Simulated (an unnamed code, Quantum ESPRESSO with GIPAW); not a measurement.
# Shieldings and field gradients in BaHCl

Wanted: NMR shieldings and quadrupolar couplings for each site of BaHCl.

Calculated with Quantum ESPRESSO with GIPAW 8.0dev (patched build); DFT, PBE, plane-wave PAW (pslibrary 1.0.0 recipes), scalar-relativistic, GIPAW; a patched development version of the program.

## Step 1: The structure

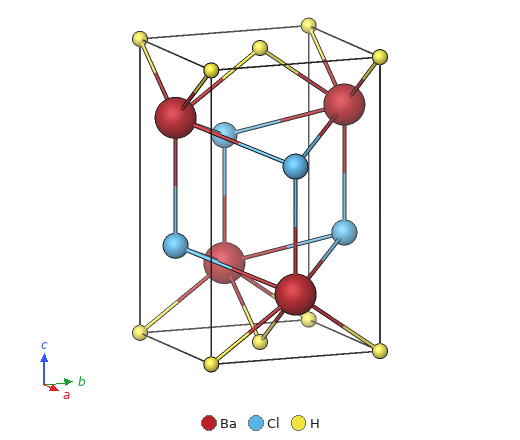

The starting structure, seen slightly off an axis (barium red, chlorine blue, hydrogen yellow). Some periodic images of atoms are drawn too.

The cell is an entry of the Crystallography Open Database; it need not be the form that is stable at ambient conditions.

A relaxation of the hydrogen atoms beforehand (unnamed code) moved none by more than 0.003 Å.

## Step 2: The SCF step

GIPAW is a response on top of the ground state, so the wavefunctions come first. Their errors pass straight into the induced current, hence the tight threshold. No empty states are asked for: the response is solved without them. The D3 switch adds an energy alone and leaves the states untouched. The mesh has a spacing of 0.36 Å⁻¹ at most. The PAW files were made with ld1.x from the pslibrary 1.0.0 recipes, with GIPAW reconstruction switched on.

The input, scf.in:

```
&control
  calculation = 'scf'
  prefix = 'x'
  outdir = './tmp/'
  pseudo_dir = './'
/
&system
  ibrav = 0
  nat = 6
  ntyp = 3
  ecutwfc = 55
  ecutrho = 330
  nbnd = 18
  vdw_corr = 'grimme-d3'
  dftd3_version = 4
/
&electrons
  conv_thr = 1.0d-10
  mixing_beta = 0.7
  electron_maxstep = 100
/
ATOMIC_SPECIES
  Ba 137.327 Ba.pbe-spn-kjpaw_psl.1.0.0-gipaw.UPF
  Cl 35.450 Cl.pbe-n-kjpaw_psl.1.0.0-gipaw.UPF
  H 1.008 H.pbe-kjpaw_psl.1.0.0-gipaw.UPF
CELL_PARAMETERS angstrom
  4.40800000 0.00000000 0.00000000
  0.00000000 4.40800000 0.00000000
  0.00000000 0.00000000 7.20200000
ATOMIC_POSITIONS crystal
  Ba 0.50000000 0.00000000 0.78500000
  Ba 0.00000000 0.50000000 0.21500000
  Cl 0.50000000 0.00000000 0.35000000
  Cl 0.00000000 0.50000000 0.65000000
  H 0.50000000 0.50000000 0.00000000
  H 0.00000000 0.00000000 0.00000000
K_POINTS automatic
  4 4 3 0 0 0
```

Launch:

```
$ mpirun -np 2 pw.x -nk 2 -in scf.in > scf.out
```

What it wrote:

```text
[...]
as large as its charge; the limit is 4.5
     Functions over the limit replaced by smooth ones with the moment of the charge, as mend_augmentation asks: 4
     This moves results (see INPUT_PW). Waves and levels in the save fit builds from 8.0dev_s219 on
     using ibrav=0 with symmetry is DISCOURAGED, use correct ibrav instead

     bravais-lattice index     =            0
     lattice parameter (alat)  =       8.3299  a.u.
     unit-cell volume          =     944.3498 (a.u.)^3
     number of atoms/cell      =            6
     number of atomic types    =            3
     number of electrons       =        36.00
     number of Kohn-Sham states=           18
     kinetic-energy cutoff     =      55.0000  Ry
     charge density cutoff     =     330.0000  Ry
     scf convergence threshold =      1.0E-10
     mixing beta               =       0.7000
     number of iterations used =            8  plain     mixing
     Exchange-correlation= SLA-PW-PBX-PBC
                           (   1   4   3   4   0   0   0)
[...]
Ba               10.00   137.32700     Ba( 1.00)
     Cl                7.00    35.45000     Cl( 1.00)
     H                 1.00     1.00800     H ( 1.00)

     16 Sym. Ops., with inversion, found ( 8 have fractional translation)
[...]
DFT-D3 Dispersion Correction (3-body terms):
       Reference C6 values for interpolation:

         atom   Coordination number   C6
         H          0.912             6.05
         H          0.000            15.18
         Cl         0.000           184.69
         Cl         0.997           180.80
         Ba         0.000         11453.98
         Ba         0.980          8343.57
         Ba         1.847          1433.10

       Values used:

         atom   Coordination number  R0_AB[au]  C6      C8
         Ba        13.986            4.896   1433.10 443516.35
         Ba        13.986            4.896   1433.10 443516.35
         Cl         4.706            2.933    180.80   7543.49
         Cl         4.706            2.933    180.80   7543.49
         H          2.476            2.062      6.05     73.18
         H          2.476            2.062      6.05     73.18

         Molecular C6 ( Ry / a.u.^6 ) =     11355.01

     number of k points=    12
[...]
Dense  grid:    95483 G-vectors     FFT dimensions: (  50,  50,  80)

     Smooth grid:    52129 G-vectors     FFT dimensions: (  40,  40,  72)

     Initial potential from superposition of free atoms

     starting charge      35.9660, renormalised to      36.0000
     Starting wfcs are   20 randomized atomic wfcs

     Self-consistent Calculation

     iteration #  1     ecut=    55.00 Ry     beta= 0.70
     Davidson diagonalization with overlap
     ethr =  1.00E-02,  avg # of iterations =  2.0

     Threshold (ethr) on eigenvalues was too large:
     Diagonalizing with lowered threshold

     Davidson diagonalization with overlap
     ethr =  9.04E-04,  avg # of iterations =  1.8

     total energy              =   -1034.02897377 Ry
     estimated scf accuracy    <       0.30689218 Ry

     iteration #  2     ecut=    55.00 Ry     beta= 0.70
     Davidson diagonalization with overlap
     ethr =  8.52E-04,  avg # of iterations =  3.2

     total energy              =   -1034.10300738 Ry
     estimated scf accuracy    <       0.05894560 Ry

     iteration #  3     ecut=    55.00 Ry     beta= 0.70
[...]
total energy              =   -1034.11788868 Ry
     estimated scf accuracy    <       0.00391363 Ry

[...]
total energy              =   -1034.11900905 Ry
[...]
iteration # 11     ecut=    55.00 Ry     beta= 0.70
     Davidson diagonalization with overlap
     ethr =  2.70E-12,  avg # of iterations =  3.0

     total energy              =   -1034.11900905 Ry
     estimated scf accuracy    <          1.3E-10 Ry

     iteration # 12     ecut=    55.00 Ry     beta= 0.70
     Davidson diagonalization with overlap
     ethr =  3.63E-13,  avg # of iterations =  3.4

     End of self-consistent calculation
     [one-electron energies left out]

!    total energy              =   -1034.11900905 Ry
     total all-electron energy =    -34391.642118 Ry
     estimated scf accuracy    <          1.3E-11 Ry

     The total energy is the sum of the following terms:
     one-electron contribution =     -12.05812007 Ry
     hartree contribution      =      22.98525850 Ry
     xc contribution           =     -63.78185848 Ry
     ewald contribution        =    -140.40781721 Ry
     DFT-D3 Dispersion         =      -0.07911248 Ry
     one-center paw contrib.   =    -840.77735932 Ry

     convergence has been achieved in  12 iterations
[...]
JOB DONE.
```

Elapsed: 78 s, on 2 MPI ranks of Arm Neoverse N1, shared host; peak memory 0.56 GiB; 2.5 min of CPU time.

It converged in 12 cycles to an estimated accuracy of 1e-11 Ry, on 12 irreducible k-points.

## Step 3: GIPAW: job nmr

The job finds the current that a weak uniform field induces (applied as a long wave, q_gipaw) and the field that this current makes at each nucleus. On atoms with p or d valence electrons much of the paramagnetic part arises close to the nucleus, where the PAW partial waves rebuild the true states. pawproj makes the reconstruction use the PAW data sets' own projectors.

The input, nmr.in:

```
&inputgipaw
  job = 'nmr'
  prefix = 'x'
  tmp_dir = './tmp/'
  restart_mode = 'from_scratch'
  verbosity = 'low'
  q_gipaw = 0.01
  spline_ps = .true.
  conv_threshold = 1.0d-14
  use_nmr_macroscopic_shape = .true.
  pawproj(1) = .true.
  pawproj(2) = .true.
  pawproj(3) = .true.
/
```

Launch:

```
$ mpirun -np 2 gipaw.x -nk 2 -in nmr.in > nmr.out
```

What it wrote:

```text
[banner, memory and clock lines left out]
[a note of our patched build left out]

     Parallelizing q-star over 1 images

     IMPORTANT: XC functional enforced from input :
     Exchange-correlation= PBE
                           (   1   4   3   4   0   0   0)
     Any further DFT definition will be discarded
     Please, verify this is what you really want

     In Ba.pbe-spn-kjpaw_psl.1.0.0-gipaw.UPF the largest augmentation function (projectors 4 and 5, L = 2) is 15.9 times
     as large as its charge; the limit is 4.5
     Functions over the limit replaced by smooth ones with the moment of the charge, as in the saved run: 4
[...]
projs nearly linearly dependent: l=0  n1,n2= 1, 2  s=  0.99046270
[...]
projs nearly linearly dependent: l=0  n1,n2= 1, 2  s=  0.99968852
[...]
alpha_pv=     51.4610 eV

     spline_ps is .false., expect some extrapolation errors

     q-space interpolation up to    66.00 Rydberg

     GIPAW job: nmr
     NMR macroscopic correction: yes
             0.6667          0.0000          0.0000
             0.0000          0.6667          0.0000
             0.0000          0.0000          0.6667
[...]
Computing the magnetic susceptibility     isolve=0    ethr=  0.1000E-13
     Starting from scratch
     k-point #    1 of     6      pool #  1    cpu time:       5.8
[...]
End of magnetic susceptibility calculation

     f-sum rule (1st term):
           -42.8921          0.0000          0.0000
             0.0000        -42.8921          0.0000
             0.0000          0.0000        -42.8830

     f-sum rule (2nd term):
             0.3071          0.0000          0.0000
             0.0000          0.3071          0.0000
             0.0000          0.0000          0.3048

     f-sum rule (should be   -42.5781):
           -42.5850          0.0000          0.0000
             0.0000        -42.5850          0.0000
             0.0000          0.0000        -42.5782

[... susceptibilities left out ...]
     Contributions to the NMR chemical shifts: -------------------------------

     Macroscopic shape contribution in ppm:                    8.53
             8.4125         -0.0000         -0.0000
            -0.0000          8.4125         -0.0000
            -0.0000         -0.0000          8.7556

     Core contribution in ppm:

     Atom  1  Ba  pos: (  0.500000  0.000000  1.282570)  core sigma:        6129.78
     Atom  2  Ba  pos: (  0.000000  0.500000  0.351277)  core sigma:        6129.78
     Atom  3  Cl  pos: (  0.500000  0.000000  0.571847)  core sigma:        1050.85
     Atom  4  Cl  pos: (  0.000000  0.500000  1.062001)  core sigma:        1050.85
     Atom  5  H   pos: (  0.500000  0.500000  0.000000)  core sigma:           0.00
     Atom  6  H   pos: (  0.000000  0.000000  0.000000)  core sigma:           0.00

     Bare contribution in ppm:

     Atom  1  Ba  pos: (  0.500000  0.000000  1.282570)  bare sigma:          91.65
[...]
Atom  2  Ba  pos: (  0.000000  0.500000  0.351277)  bare sigma:          91.65
[...]
Atom  3  Cl  pos: (  0.500000  0.000000  0.571847)  bare sigma:          67.71
[...]
Atom  4  Cl  pos: (  0.000000  0.500000  1.062001)  bare sigma:          67.71
[...]
Atom  5  H   pos: (  0.500000  0.500000  0.000000)  bare sigma:          16.22
[...]
Atom  6  H   pos: (  0.000000  0.000000  0.000000)  bare sigma:          16.22
[...]
Diamagnetic contribution in ppm:

     Atom  1  Ba  pos: (  0.500000  0.000000  1.282570)  dia sigma:         -38.66
[...]
Atom  2  Ba  pos: (  0.000000  0.500000  0.351277)  dia sigma:         -38.66
[...]
Atom  3  Cl  pos: (  0.500000  0.000000  0.571847)  dia sigma:          -8.19
[...]
Atom  4  Cl  pos: (  0.000000  0.500000  1.062001)  dia sigma:          -8.19
[...]
Atom  5  H   pos: (  0.500000  0.500000  0.000000)  dia sigma:           0.96
[...]
Atom  6  H   pos: (  0.000000  0.000000  0.000000)  dia sigma:           0.96
[...]
Paramagnetic contribution in ppm:

     Atom  1  Ba  pos: (  0.500000  0.000000  1.282570)  para sigma:       -3870.69
[...]
Atom  2  Ba  pos: (  0.000000  0.500000  0.351277)  para sigma:       -3870.69
[...]
Atom  3  Cl  pos: (  0.500000  0.000000  0.571847)  para sigma:        -500.01
[...]
Atom  4  Cl  pos: (  0.000000  0.500000  1.062001)  para sigma:        -500.01
[...]
Atom  5  H   pos: (  0.500000  0.500000  0.000000)  para sigma:           0.00
[...]
Atom  6  H   pos: (  0.000000  0.000000  0.000000)  para sigma:           0.00
[...]
Paramagnetic US occ-occ contribution in ppm:

     Atom  1  Ba  pos: (  0.500000  0.000000  1.282570)  para_oo sigma:          -1.37
[...]
Atom  2  Ba  pos: (  0.000000  0.500000  0.351277)  para_oo sigma:          -1.37
[...]
Atom  3  Cl  pos: (  0.500000  0.000000  0.571847)  para_oo sigma:           1.11
[...]
Atom  4  Cl  pos: (  0.000000  0.500000  1.062001)  para_oo sigma:           1.11
[...]
Atom  5  H   pos: (  0.500000  0.500000  0.000000)  para_oo sigma:           0.00
[...]
Atom  6  H   pos: (  0.000000  0.000000  0.000000)  para_oo sigma:           0.00
[...]
Paramagnetic US L_R Q_R contribution in ppm:

     Atom  1  Ba  pos: (  0.500000  0.000000  1.282570)  para_lq sigma:        2471.73
[...]
Atom  2  Ba  pos: (  0.000000  0.500000  0.351277)  para_lq sigma:        2471.73
[...]
Atom  3  Cl  pos: (  0.500000  0.000000  0.571847)  para_lq sigma:         162.56
[...]
Atom  4  Cl  pos: (  0.000000  0.500000  1.062001)  para_lq sigma:         162.56
[...]
Atom  5  H   pos: (  0.500000  0.500000  0.000000)  para_lq sigma:           0.00
[...]
Atom  6  H   pos: (  0.000000  0.000000  0.000000)  para_lq sigma:           0.00
[...]
Total NMR chemical shifts in ppm: ---------------------------------------
     (adopting the Simpson convention for anisotropy and asymmetry)-----------

     Atom  1  Ba  pos: (  0.500000  0.000000  1.282570)  Total sigma:        4790.96
          4784.9157          0.0000         -0.0000
             0.0000       4784.9157         -0.0000
            -0.0000          0.0000       4803.0414

     Ba      1    anisotropy:     18.13    eta:    0.0000
[...]
Atom  2  Ba  pos: (  0.000000  0.500000  0.351277)  Total sigma:        4790.96
[... its tensor is left out ...]
     Atom  3  Cl  pos: (  0.500000  0.000000  0.571847)  Total sigma:         782.56
           814.7331         -0.0000         -0.0000
            -0.0000        814.7331          0.0000
            -0.0000          0.0000        718.2124

     Cl      3    anisotropy:    -96.52    eta:    0.0000
[...]
Atom  4  Cl  pos: (  0.000000  0.500000  1.062001)  Total sigma:         782.56
[... its tensor is left out ...]
     Atom  5  H   pos: (  0.500000  0.500000  0.000000)  Total sigma:          25.71
            24.2068          0.0000         -0.0000
            -0.0000         24.2068          0.0000
             0.0000          0.0000         28.7096

     H       5    anisotropy:      4.50    eta:    0.0000
[...]
Atom  6  H   pos: (  0.000000  0.000000  0.000000)  Total sigma:          25.71
[... its tensor is left out ...]
```

Run time: 10 min. Hardware: 2 MPI ranks; peak memory 0.48 GiB.

The f-sum rule is met to 0.0069 of 42.6 (0.02 %). Converged shieldings require that this miss be small, but a small miss does not prove them. This build smooths some augmentation functions of the files as it reads them, which, it says, moves results; by how much was not measured here.

From the symmetric part of each tensor, with principal values σ11 ≤ σ22 ≤ σ33: σ_iso is their mean, the span is σ33 − σ11 and the skew 3(σ_iso − σ22)/span. (gipaw.x prints an anisotropy in another convention.)

```csv
site,atom no.,atoms in cell,σ_iso (ppm),span (ppm),skew
Ba,1,2,4782,18,1.00
Cl,3,2,774.0,96.9,-1.00
H,5,2,17.18,4.16,1.00
```

The printed totals hold a macroscopic shape term of 8.5 ppm, which is taken off the shieldings here and below (some reference lines add a sphere's term back, as they say). It is the term of a spherical sample, from the valence susceptibility, a rough estimate, since the susceptibility converges slowly and lacks part of the PAW terms. Differences within the crystal don't depend on it, but shieldings of different compounds can't be compared to better than a few ppm without it.

An axis of order three or more runs through Ba, Cl and H, so two principal values coincide and the skew is ±1. In this run the largest span is that of Cl (site symmetry 4mm), with principal values 709.5, 806.3 and 806.3 ppm.

How the isotropic values are made up (ppm). The core part is that of the free atom's core; bare is the current of the smooth valence states; the last two are what the PAW spheres add to the diamagnetic and the paramagnetic current:

```csv
site,core,bare,"reconstruction, dia","reconstruction, para"
Ba,6129.8,91.6,-38.7,-1400.3
Cl,1050.8,67.7,-8.2,-336.3
H,0.0,16.2,1.0,0.0
```

(Continued in part 2 of 2.)

[Banner, clock, file and message-heading lines were taken out of the pw.x and gipaw.x logs.]

[Logs are printed without paths, hosts, clocks, repeated set-up lines and the standing remarks that a program may print on its own settings, such as how far it seeks lower states.]

[Hosts, paths, dates, database ids (printed as entryN), source tags and the programs' standing remarks are cut or masked in the printed files.]

[Where no reference line passes its bar on scatter, no shift is given, so a measured shift of this compound may stand uncompared.]
